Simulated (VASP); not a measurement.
# How the atoms sit in FeCo

FeCo, cubic, space group Pm3̄m (No. 221); a = 2.798 Å. This is the relaxed structure, by PBEsol in VASP.

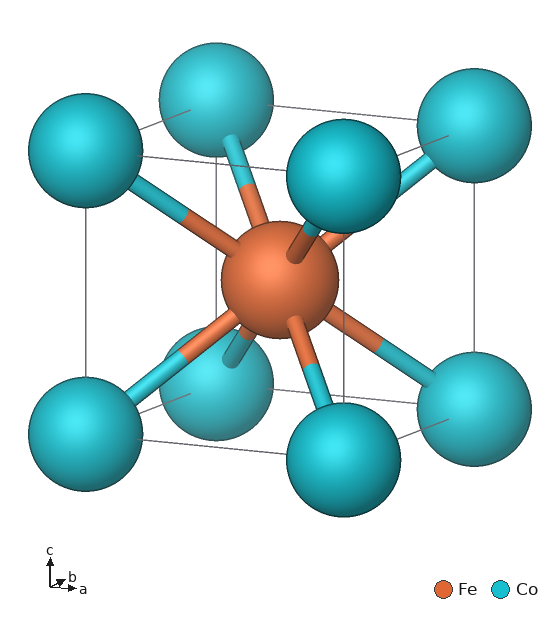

The frame is the conventional cell.

Each Fe has eight Co neighbours, 2.42 Å away, at the corners of a regular cube. Around each Co lie eight Fe, at the corners of a regular cube, 2.42 Å away.

With 1 formula unit in a cell of 21.9 Å³ the density is 8.71 g/cm³.

Run time: 1.8 min on 4 MPI ranks of Intel Xeon Platinum 8488C (Sapphire Rapids), shared host (VASP, cell relaxation, PBEsol, spin-polarised, FeCo, 2 atoms, k-mesh 22×22×22, cutoff 450 eV).
